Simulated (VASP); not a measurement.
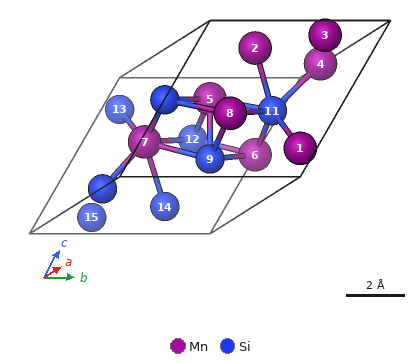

Figure 1. The structure as given in the input (ball-and-stick view of the reduced cell, seen at an oblique angle; atoms are numbered from 1 in the order of the input). Near neighbours in the crystal (not all of them lie inside the picture): Mn has 7 Si at 2.24 to 2.46 Å; Si has 7 Mn at 2.24 to 2.46 Å.

MnSi: geometry relaxation (part 1 of 5)

System: MnSi (P2₁3, 16 atoms in the cell).
Method: Kohn-Sham DFT of a periodic cell, LDA, VASP PAW LDA potentials, recommended, spin-polarised (VASP 6.6.1).

The structure derives from an entry of the Crystallography Open Database.

### INCAR
```
SYSTEM = MnSi
  ALGO = Normal
  AMIX = 0.2
  AMIX_MAG = 0.8
  BMIX = 1E-4
  BMIX_MAG = 1E-4
  EDIFF = 1E-7
  EDIFFG = -0.005
  ENCUT = 600
  IBRION = 2
  ISIF = 3
  ISMEAR = 1
  ISPIN = 2
  KPAR = 8
  LASPH = .TRUE.
  LCHARG = .FALSE.
  LMAXMIX = 4
  LORBIT = 11
  LREAL = .FALSE.
  LWAVE = .FALSE.
  MAGMOM = 3.5 3.5 3.5 3.5 -3.5 -3.5 -3.5 -3.5 0 0 0 0 0 0 0 0
  NELM = 150
  NSW = 90
  PREC = Accurate
  SIGMA = 0.1
```

### KPOINTS
```
k-points
0
G
  8 8 8
  0 0 0
```

### POSCAR
```
MnSi                                    
1.0
    0.0001927689      4.4215493369      4.4215493383
    4.4215493383      0.0001927689      4.4215493369
    4.4215493369      4.4215493383      0.0001927689
  Mn              Si            
     8     8
Direct
     0.0688791930635656    0.0688791930635656    0.0688791930635656
     0.5688469203142700    0.0688903920120277    0.2933952487561331
     0.2933952487561331    0.5688469203142700    0.0688903920120277
     0.0688903920120277    0.2933952487561331    0.5688469203142700
     0.5688791930635657    0.5688791930635657    0.5688791930635657
     0.0688469203142699    0.5688903920120277    0.7933952487561331
     0.7933952487561331    0.0688469203142699    0.5688903920120277
     0.5688903920120277    0.7933952487561331    0.0688469203142699
     0.4227816608738853    0.4227816608738853    0.4227816608738853
     0.9228370278976876    0.4227178232125143    0.2316517338699307
     0.2316517338699307    0.9228370278976876    0.4227178232125143
     0.4227178232125143    0.2316517338699307    0.9228370278976876
     0.9227816608738855    0.9227816608738855    0.9227816608738855
     0.4228370278976877    0.9227178232125143    0.7316517338699307
     0.7316517338699307    0.4228370278976877    0.9227178232125143
     0.9227178232125143    0.7316517338699307    0.4228370278976877
```

Machine: 8 threads of Intel Xeon (Granite Rapids), 192 GiB of memory available, shared host.

Command:
```bash
cat potpaw_LDA.64/Mn_pv/POTCAR potpaw_LDA.64/Si/POTCAR > POTCAR
mpirun -np 8 vasp_std > vasp.out
```

### OSZICAR
```
N       E                     dE             d eps       ncg     rms          rms(c)
DAV:   1     0.192771771016E+04    0.19277E+04   -0.76857E+04 29192   0.224E+03
DAV:   2     0.642947352309E+02   -0.18634E+04   -0.18122E+04 29160   0.659E+02
DAV:   3    -0.137736361121E+03   -0.20203E+03   -0.19277E+03 34128   0.214E+02
DAV:   4    -0.147162017199E+03   -0.94257E+01   -0.91256E+01 34752   0.448E+01
DAV:   5    -0.147401008184E+03   -0.23899E+00   -0.23765E+00 36968   0.755E+00    0.637E+01
DAV:   6    -0.137087977877E+03    0.10313E+02   -0.12591E+02 39542   0.542E+01    0.206E+01
DAV:   7    -0.137672763046E+03   -0.58479E+00   -0.57734E+00 38488   0.143E+01    0.159E+01
DAV:   8    -0.138636914458E+03   -0.96415E+00   -0.68128E+00 39425   0.168E+01    0.175E+01
DAV:   9    -0.137542333646E+03    0.10946E+01   -0.60820E+00 38705   0.139E+01    0.468E+00
DAV:  10    -0.137522210719E+03    0.20123E-01   -0.79003E-01 34102   0.477E+00    0.157E+00
DAV:  11    -0.137515681320E+03    0.65294E-02   -0.62552E-02 36685   0.155E+00    0.914E-01
DAV:  12    -0.137512790335E+03    0.28910E-02   -0.25317E-02 38372   0.822E-01    0.527E-01
DAV:  13    -0.137511872188E+03    0.91815E-03   -0.98764E-03 37442   0.450E-01    0.275E-01
DAV:  14    -0.137511940125E+03   -0.67936E-04   -0.16720E-03 35310   0.268E-01    0.170E-01
DAV:  15    -0.137512118411E+03   -0.17829E-03   -0.14755E-03 39509   0.193E-01    0.946E-02
DAV:  16    -0.137512193726E+03   -0.75315E-04   -0.38241E-04 41744   0.868E-02    0.739E-02
DAV:  17    -0.137512313780E+03   -0.12005E-03   -0.99010E-04 41898   0.136E-01    0.606E-02
DAV:  18    -0.137512388917E+03   -0.75137E-04   -0.66991E-04 40317   0.115E-01    0.471E-02
DAV:  19    -0.137512443746E+03   -0.54829E-04   -0.52118E-04 44738   0.994E-02    0.385E-02
DAV:  20    -0.137512519470E+03   -0.75724E-04   -0.23641E-03 42230   0.225E-01    0.213E-02
DAV:  21    -0.137512542571E+03   -0.23102E-04   -0.39478E-04 42134   0.864E-02    0.167E-02
DAV:  22    -0.137512560169E+03   -0.17597E-04   -0.90303E-04 43011   0.138E-01    0.632E-03
DAV:  23    -0.137512566401E+03   -0.62330E-05   -0.21460E-04 42886   0.633E-02    0.577E-03
DAV:  24    -0.137512568431E+03   -0.20298E-05   -0.51815E-05 44513   0.288E-02    0.373E-03
DAV:  25    -0.137512569163E+03   -0.73136E-06   -0.40109E-05 36075   0.276E-02    0.179E-03
DAV:  26    -0.137512569421E+03   -0.25798E-06   -0.13428E-05 40707   0.155E-02    0.143E-03
DAV:  27    -0.137512569489E+03   -0.68245E-07   -0.48535E-06 34590   0.924E-03    0.977E-04
DAV:  28    -0.137512569528E+03   -0.39414E-07   -0.51019E-07 21800   0.337E-03
   1 F= -.13751257E+03 E0= -.13751369E+03  d E =-.137513E+03  mag=     0.0000
       N       E                     dE             d eps       ncg     rms          rms(c)
DAV:   1    -0.137514374192E+03   -0.18047E-02   -0.50892E-02 33622   0.247E+00    0.439E-01
DAV:   2    -0.137512792094E+03    0.15821E-02   -0.17388E-02 32103   0.781E-01    0.125E-01
DAV:   3    -0.137513322206E+03   -0.53011E-03   -0.44761E-03 37241   0.556E-01    0.365E-01
DAV:   4    -0.137512697886E+03    0.62432E-03   -0.26722E-03 37160   0.434E-01    0.727E-02
DAV:   5    -0.137512606944E+03    0.90942E-04   -0.35515E-04 36487   0.707E-02    0.405E-02
DAV:   6    -0.137512595280E+03    0.11664E-04   -0.79899E-05 31055   0.557E-02    0.164E-02
DAV:   7    -0.137512594757E+03    0.52243E-06   -0.10851E-05 32332   0.211E-02    0.127E-02
DAV:   8    -0.137512594478E+03    0.27909E-06   -0.78941E-06 35649   0.135E-02    0.693E-03
DAV:   9    -0.137512594951E+03   -0.47288E-06   -0.27666E-06 33784   0.797E-03    0.596E-03
DAV:  10    -0.137512595556E+03   -0.60500E-06   -0.32917E-06 32336   0.867E-03    0.552E-03
DAV:  11    -0.137512596494E+03   -0.93766E-06   -0.96224E-06 35148   0.150E-02    0.495E-03
DAV:  12    -0.137512598069E+03   -0.15749E-05   -0.38106E-05 39738   0.312E-02    0.423E-03
DAV:  13    -0.137512599767E+03   -0.16988E-05   -0.82847E-05 40234   0.462E-02    0.333E-03
DAV:  14    -0.137512600715E+03   -0.94757E-06   -0.33445E-05 45022   0.279E-02    0.300E-03
DAV:  15    -0.137512600927E+03   -0.21185E-06   -0.16588E-06 30403   0.678E-03    0.286E-03
DAV:  16    -0.137512600509E+03    0.41754E-06   -0.97082E-06 34602   0.171E-02    0.319E-03
DAV:  17    -0.137512600318E+03    0.19095E-06   -0.19366E-06 31840   0.591E-03    0.466E-03
DAV:  18    -0.137512600240E+03    0.78337E-07   -0.30109E-07 20650   0.434E-03
   2 F= -.13751260E+03 E0= -.13751381E+03  d E =-.307117E-04  mag=     0.0000
       N       E                     dE             d eps       ncg     rms          rms(c)
DAV:   1    -0.137512884955E+03   -0.28464E-03   -0.75425E-03 33576   0.950E-01    0.169E-01
DAV:   2    -0.137512652983E+03    0.23197E-03   -0.25488E-03 31977   0.299E-01    0.472E-02
DAV:   3    -0.137512726812E+03   -0.73829E-04   -0.62570E-04 37264   0.208E-01    0.136E-01
DAV:   4    -0.137512639717E+03    0.87095E-04   -0.37540E-04 37103   0.164E-01    0.278E-02
DAV:   5    -0.137512626386E+03    0.13331E-04   -0.51083E-05 36343   0.266E-02    0.155E-02
DAV:   6    -0.137512624581E+03    0.18050E-05   -0.11935E-05 31034   0.214E-02    0.607E-03
DAV:   7    -0.137512624483E+03    0.98280E-07   -0.15998E-06 32126   0.820E-03    0.455E-03
DAV:   8    -0.137512624389E+03    0.93794E-07   -0.82760E-07 28403   0.457E-03
   3 F= -.13751262E+03 E0= -.13751382E+03  d E =-.548607E-04  mag=     0.0000
       N       E                     dE             d eps       ncg     rms          rms(c)
DAV:   1    -0.137512628428E+03   -0.39448E-05   -0.12096E-04 33063   0.120E-01    0.214E-02
DAV:   2    -0.137512624687E+03    0.37406E-05   -0.40947E-05 31819   0.381E-02    0.604E-03
DAV:   3    -0.137512625775E+03   -0.10880E-05   -0.91885E-06 37219   0.251E-02    0.165E-02
DAV:   4    -0.137512624522E+03    0.12531E-05   -0.54387E-06 36683   0.197E-02    0.390E-03
DAV:   5    -0.137512624375E+03    0.14728E-06   -0.11574E-06 28610   0.484E-03    0.265E-03
DAV:   6    -0.137512624380E+03   -0.52096E-08   -0.32141E-07 16169   0.345E-03
   4 F= -.13751262E+03 E0= -.13751382E+03  d E =-.548516E-04  mag=    -0.0000
       N       E                     dE             d eps       ncg     rms          rms(c)
DAV:   1    -0.137512625104E+03   -0.72935E-06   -0.15302E-05 36518   0.427E-02    0.776E-03
DAV:   2    -0.137512624665E+03    0.43894E-06   -0.56282E-06 34593   0.136E-02    0.306E-03
DAV:   3    -0.137512624933E+03   -0.26838E-06   -0.21627E-06 31526   0.123E-02    0.796E-03
DAV:   4    -0.137512624646E+03    0.28732E-06   -0.12318E-06 27489   0.935E-03    0.202E-03
DAV:   5    -0.137512624676E+03   -0.29704E-07   -0.48775E-07 17432   0.383E-03
   5 F= -.13751262E+03 E0= -.13751382E+03  d E =-.551476E-04  mag=     0.0000
       N       E                     dE             d eps       ncg     rms          rms(c)
DAV:   1    -0.137512596433E+03    0.28213E-04   -0.64276E-03 38701   0.118E+00    0.809E-02
DAV:   2    -0.137512650465E+03   -0.54032E-04   -0.15943E-03 29263   0.243E-01    0.538E-02
DAV:   3    -0.137512696305E+03   -0.45839E-04   -0.52300E-04 38405   0.193E-01    0.110E-01
DAV:   4    -0.137512638894E+03    0.57411E-04   -0.25484E-04 37854   0.134E-01    0.169E-02
DAV:   5    -0.137512635792E+03    0.31013E-05   -0.27095E-05 40033   0.247E-02    0.161E-02
DAV:   6    -0.137512633655E+03    0.21374E-05   -0.10404E-05 31361   0.200E-02    0.473E-03
DAV:   7    -0.137512633638E+03    0.16928E-07   -0.91025E-07 29301   0.490E-03
   6 F= -.13751263E+03 E0= -.13751383E+03  d E =-.896220E-05  mag=     0.0000
```

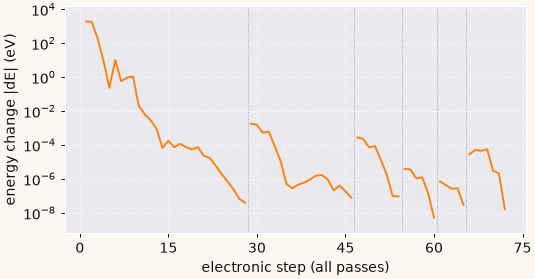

Figure 2. Convergence of the self-consistent field: energy change |dE| against the electronic step. Each stretch between dotted lines is the SCF of one geometry step of a relaxation. The 6 ionic steps take 5 to 28 electronic steps each. The density is held fixed in the first few steps, and dE rises again when its update begins.

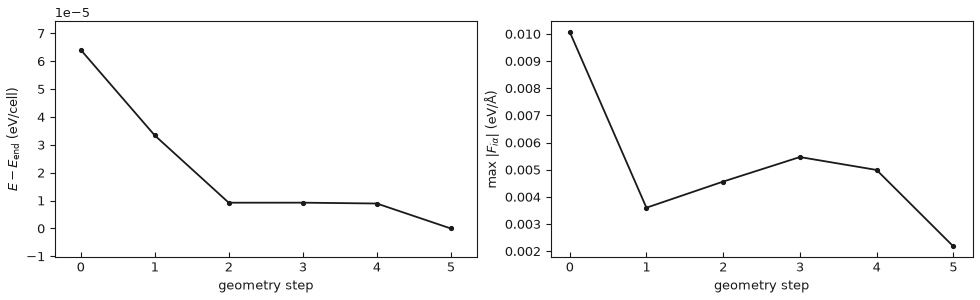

Figure 3. Progress of the relaxation, step by step (steps are counted from 0). After 5 geometry steps the energy has fallen by 0.1 meV per cell of the calculation. The largest force component goes from 0.01 to 0.0022 eV/Å. The atoms keep their places (all moves are under 0.005 Å). The cell doesn't change. The space group stays P2_13 (No. 198). (Atoms are counted from 1 in the order of the input.)

### Parts of OUTCAR
```
SYSTEM = MnSi
   AMIX = 0.2
   AMIX_MAG = 0.8
   EDIFF = 1E-7
   EDIFFG = -0.005
   ENCUT = 600
   IBRION = 2
   ISIF = 3
   ISMEAR = 1
   ISPIN = 2
   LASPH = .TRUE.
   LORBIT = 11
   LREAL = .FALSE.
   NELM = 150
   NSW = 90
   PREC = Accurate

 ion  position               nearest neighbor table
   1  0.069  0.069  0.069-  13 2.24  15 2.33  14 2.33  16 2.33  10 2.46  11 2.46  12 2.46   6 2.71
                             7 2.71   8 2.71   4 2.71   3 2.71   2 2.71
   2  0.569  0.069  0.293-  14 2.24  11 2.33   9 2.33  16 2.33  12 2.46  13 2.46  15 2.46   4 2.71
                             3 2.71   5 2.71   1 2.71   7 2.71   8 2.71
   3  0.293  0.569  0.069-  15 2.24  12 2.33   9 2.33  14 2.33  10 2.46  13 2.46  16 2.46   4 2.71
                             2 2.71   5 2.71   1 2.71   6 2.71   8 2.71
   4  0.069  0.293  0.569-  16 2.24  10 2.33   9 2.33  15 2.33  11 2.46  13 2.46  14 2.46   3 2.71
                             2 2.71   5 2.71   1 2.71   6 2.71   7 2.71
   5  0.569  0.569  0.569-   9 2.24  11 2.33  10 2.33  12 2.33  14 2.46  15 2.46  16 2.46   2 2.71
                             3 2.71   4 2.71   8 2.71   7 2.71   6 2.71
   6  0.069  0.569  0.793-  10 2.24  15 2.33  13 2.33  12 2.33  16 2.46   9 2.46  11 2.46   8 2.71
                             7 2.71   1 2.71   5 2.71   3 2.71   4 2.71
   7  0.793  0.069  0.569-  11 2.24  16 2.33  13 2.33  10 2.33  14 2.46   9 2.46  12 2.46   8 2.71
                             6 2.71   1 2.71   5 2.71   2 2.71   4 2.71
   8  0.569  0.793  0.069-  12 2.24  14 2.33  13 2.33  11 2.33  15 2.46   9 2.46  10 2.46   7 2.71
                             6 2.71   1 2.71   5 2.71   2 2.71   3 2.71
   9  0.423  0.423  0.423-   5 2.24   3 2.33   4 2.33   2 2.33   7 2.46   8 2.46   6 2.46  11 2.73
                            10 2.73  12 2.73  15 2.73  14 2.73  16 2.73
  10  0.923  0.423  0.232-   6 2.24   4 2.33   7 2.33   5 2.33   1 2.46   3 2.46   8 2.46  12 2.73
                            11 2.73   9 2.73  13 2.73  16 2.73  15 2.73
  11  0.232  0.923  0.423-   7 2.24   2 2.33   8 2.33   5 2.33   1 2.46   4 2.46   6 2.46  12 2.73
                            10 2.73   9 2.73  13 2.73  16 2.73  14 2.73
  12  0.423  0.232  0.923-   8 2.24   3 2.33   6 2.33   5 2.33   1 2.46   2 2.46   7 2.46  10 2.73
                            11 2.73   9 2.73  13 2.73  15 2.73  14 2.73
  13  0.923  0.923  0.923-   1 2.24   6 2.33   7 2.33   8 2.33   4 2.46   3 2.46   2 2.46  15 2.73
                            14 2.73  16 2.73  11 2.73  10 2.73  12 2.73
  14  0.423  0.923  0.732-   2 2.24   8 2.33   3 2.33   1 2.33   5 2.46   7 2.46   4 2.46  16 2.73
                            15 2.73  13 2.73   9 2.73  12 2.73  11 2.73
  15  0.732  0.423  0.923-   3 2.24   6 2.33   4 2.33   1 2.33   5 2.46   8 2.46   2 2.46  16 2.73
                            14 2.73  13 2.73   9 2.73  12 2.73  10 2.73
  16  0.923  0.732  0.423-   4 2.24   7 2.33   2 2.33   1 2.33   5 2.46   6 2.46   3 2.46  14 2.73
                            15 2.73  13 2.73   9 2.73  11 2.73  10 2.73

  LATTYP: Found a trigonal (rhomboedric) cell.
 ALAT       =     6.2530150429
 COS(alpha) =     0.5000435971

  Lattice vectors:

 A1 = (   0.0001927689,   4.4215493369,   4.4215493383)
 A2 = (   4.4215493383,   0.0001927689,   4.4215493369)
 A3 = (   4.4215493369,   4.4215493383,   0.0001927689)

Analysis of symmetry for initial positions (statically):
=====================================================================
 Subroutine PRICEL returns following result:

  LATTYP: Found a trigonal (rhomboedric) cell.
 ALAT       =     4.4214529553
 COS(alpha) =     0.0000435990

  Lattice vectors:

 A1 = (   0.0000963852,   0.0000963837,   4.4214529532)
 A2 = (   4.4214529531,   0.0000963852,   0.0000963837)
 A3 = (   0.0000963838,   4.4214529532,   0.0000963852)

   2 primitive cells build up your supercell.

 Routine SETGRP: Setting up the symmetry group for a
 trigonal (rhombohedral) supercell.

 Subroutine GETGRP returns: Found  3 space group operations
 (whereof  3 operations were pure point group operations)
 out of a pool of 12 trial point group operations.

The static configuration has the point symmetry C_3 .

Analysis of symmetry for dynamics (positions and initial velocities):
=====================================================================
 Subroutine PRICEL returns following result:

  LATTYP: Found a trigonal (rhomboedric) cell.
 ALAT       =     4.4214529553
 COS(alpha) =     0.0000435990

  Lattice vectors:

 A1 = (   0.0000963852,   0.0000963837,   4.4214529532)
 A2 = (   4.4214529531,   0.0000963852,   0.0000963837)
 A3 = (   0.0000963838,   4.4214529532,   0.0000963852)

   2 primitive cells build up your supercell.

 Routine SETGRP: Setting up the symmetry group for a
 trigonal (rhombohedral) supercell.

 Subroutine GETGRP returns: Found  3 space group operations
 (whereof  3 operations were pure point group operations)
 out of a pool of 12 trial point group operations.

The dynamic configuration has the point symmetry C_3 .

Analysis of structural, dynamic, and magnetic symmetry:
=====================================================================
 Subroutine PRICEL returns following result:

  LATTYP: Found a trigonal (rhomboedric) cell.
 ALAT       =     4.4214529553
 COS(alpha) =     0.0000435990

  Lattice vectors:

 A1 = (   0.0000963852,   0.0000963837,   4.4214529532)
 A2 = (   4.4214529531,   0.0000963852,   0.0000963837)
 A3 = (   0.0000963838,   4.4214529532,   0.0000963852)

   2 primitive cells build up your supercell.

 Routine SETGRP: Setting up the symmetry group for a
 trigonal (rhombohedral) supercell.

 Subroutine GETGRP returns: Found  3 space group operations
 (whereof  3 operations were pure point group operations)
 out of a pool of 12 trial point group operations.

The overall configuration has the point symmetry C_3 .

 Subroutine INISYM returns: Found  3 space group operations
 (whereof  3 operations are pure point group operations),
 and found     2 'primitive' translations

----------------------------------------------------------------------------------------

                                     Primitive cell

  volume of cell :      86.4361

  direct lattice vectors                    reciprocal lattice vectors
     0.000096385  0.000096384  4.421452953    -0.000004930 -0.000004930  0.226169997
     4.421452953  0.000096385  0.000096384     0.226169997 -0.000004930 -0.000004930
     0.000096384  4.421452953  0.000096385    -0.000004930  0.226169997 -0.000004930

  length of vectors
     4.421452955  4.421452955  4.421452955     0.226169997  0.226169997  0.226169997

  position of ions in fractional coordinates (direct lattice)
     0.137758386  0.137758386  0.137758386
     0.637737312  0.362285641  0.862242169
     0.862242169  0.637737312  0.362285641
     0.362285641  0.862242169  0.637737312
     0.845563322  0.845563322  0.845563322
     0.345554851  0.654369557  0.154488762
     0.154488762  0.345554851  0.654369557
     0.654369557  0.154488762  0.345554851
```

Run time: the LDA cell relaxation behind this (16 atoms in its input) took 29 min on 8 MPI ranks of Intel Xeon 6975P-C (Granite Rapids). The machine was shared with other jobs.
